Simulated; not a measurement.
**C₄H₁₄GeN₂ (charge +1): single-point calculation**

The run: single-point calculation of C₄H₁₄GeN₂, charge +1, multiplicity 2. Method and program: UKS r2SCAN0/6-31G.

The geometry comes from this level: r2SCAN-D4/def2-SVP.

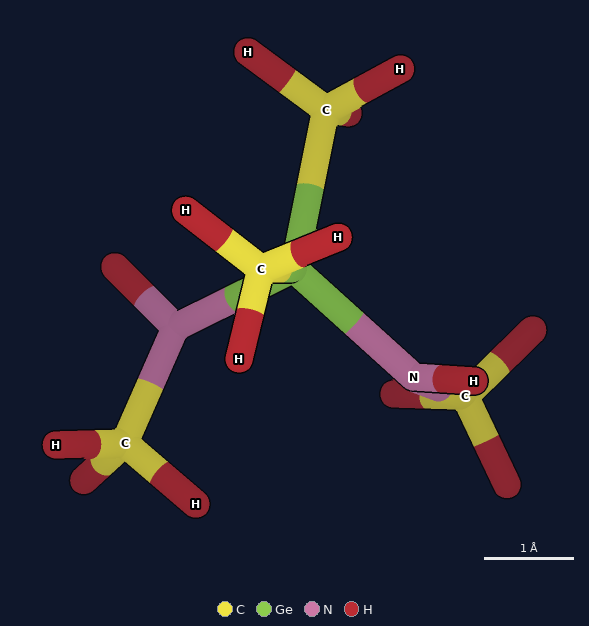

**Figure 1.** The input geometry (stick view, seen at a tilt). Sticks mark near contacts. Bond lengths as drawn: C–Ge 1.96 Å, C–H 1.10 to 1.11 Å, C–N 1.45 Å, Ge–N 1.84 Å and H–N 1.02 Å.

### Input file
```yaml
crystal:
  periodic: [false, false, false]
  atoms:
    - {symbol: C, position_ang: [0.489973, -0.054402, 2.268999]}
    - {symbol: C, position_ang: [2.281387, -0.045577, -0.433569]}
    - {symbol: C, position_ang: [-1.689877, 1.813337, -0.064886]}
    - {symbol: C, position_ang: [-0.810020, -1.722514, -1.589792]}
    - {symbol: Ge, position_ang: [0.475194, -0.017619, 0.314326]}
    - {symbol: N, position_ang: [-0.342063, 1.440517, -0.446332]}
    - {symbol: N, position_ang: [-0.614624, -1.407645, -0.188391]}
    - {symbol: H, position_ang: [1.070758, 0.790091, 2.670381]}
    - {symbol: H, position_ang: [0.943669, -0.987158, 2.640761]}
    - {symbol: H, position_ang: [-0.536839, 0.010824, 2.660262]}
    - {symbol: H, position_ang: [2.833616, -0.931865, -0.085552]}
    - {symbol: H, position_ang: [2.846631, 0.849580, -0.128137]}
    - {symbol: H, position_ang: [2.239612, -0.069981, -1.533272]}
    - {symbol: H, position_ang: [0.262894, 2.239999, -0.617406]}
    - {symbol: H, position_ang: [-2.180332, 2.408769, -0.856370]}
    - {symbol: H, position_ang: [-2.290220, 0.897913, 0.064679]}
    - {symbol: H, position_ang: [-1.765961, 2.394722, 0.879168]}
    - {symbol: H, position_ang: [-0.573236, -2.231557, 0.406510]}
    - {symbol: H, position_ang: [-1.757321, -2.268996, -1.749469]}
    - {symbol: H, position_ang: [-0.883532, -0.781898, -2.159897]}
    - {symbol: H, position_ang: [0.000270, -2.326538, -2.052024]}
basis:
  gaussian: {orbitals: 6-31G}
total_charge: 1
magnetization: {spin_polarized: true, initial_magnetization: 1}
hamiltonian: {xc: {name: r2SCAN0}, pseudopotentials: {relativity: scalar}}
scf: {lower_state_search: off}
```

Run on 4 threads of AMD EPYC, 23 GiB of memory available, shared host.

Launch command:
```bash
dft run in.yaml --threads 4 --pin off --events-out ev --progress --plain --max-ram 4787MiB
```

### What the program printed
```
Functional definition: r2SCAN0
  name "r2SCAN0"
  cite "Bursch, Neugebauer, Ehlert & Grimme, J. Chem. Phys. 156, 134105 (2022) doi:10.1063/5.0086040"
  cite "Furness, Kaplan, Ning, Perdew & Sun, J. Phys. Chem. Lett. 11, 8208 (2020) doi:10.1021/acs.jpclett.0c02405"
  cite "Furness, Kaplan, Ning, Perdew & Sun, J. Phys. Chem. Lett. 11, 9248 (2020) doi:10.1021/acs.jpclett.0c03077"
  parent r2scan
  parameter a = 0.25
  parameter k0 = 0.174
  parameter k1 = 0.065
  parameter a1 = 4.9479
  exchange = (1 - a)*r2scan_x(k0 = k0, k1 = k1, a1 = a1) + a*exact_x
  correlation = r2scan_c
these checks for a lower state are left out or cut short: stability, starts, cluster_reference, orbital_swaps, neighbouring_geometries, increment
1475 factors; integrals over basis functions are off by at most 2.0e-4 eV
mean field evaluation 1: about -64310.9242 eV, gradient 5.7e1 eV
mean field evaluation 2: about -64309.5864 eV, gradient 5.9e1 eV
mean field evaluation 4: about -64325.5154 eV, gradient 2.2e0 eV
mean field evaluation 8: about -64325.9385 eV, gradient 8.0e-1 eV
mean field evaluation 16: about -64325.9421 eV, gradient 8.0e-4 eV
mean field -64325.94213725 eV, -2363.9347718545 hartree, gradient 4.4e-6 eV, S^2 0.765224; 0 other end points of the search recorded, 0 dependent functions left out
reference -64325.94214611 eV, -2363.9347721801 hartree; 42, 41 occupied and 69, 70 virtual orbitals, 1475 factors
Total energy: -64325.94214611 eV, -2363.9347721801 hartree
Relativity: scalar
Checks for a lower state left out: stability, starts, cluster_reference, orbital_swaps, neighbouring_geometries, increment
```

### Key numbers

| quantity | value |
| --- | --- |
| outcome | converged |
| total energy | −64325.9421 eV |
| ⟨S²⟩ | 0.765 |
| wall time | 4.5 s (CPU time 16 s) |
| peak memory | 0.37 GiB |
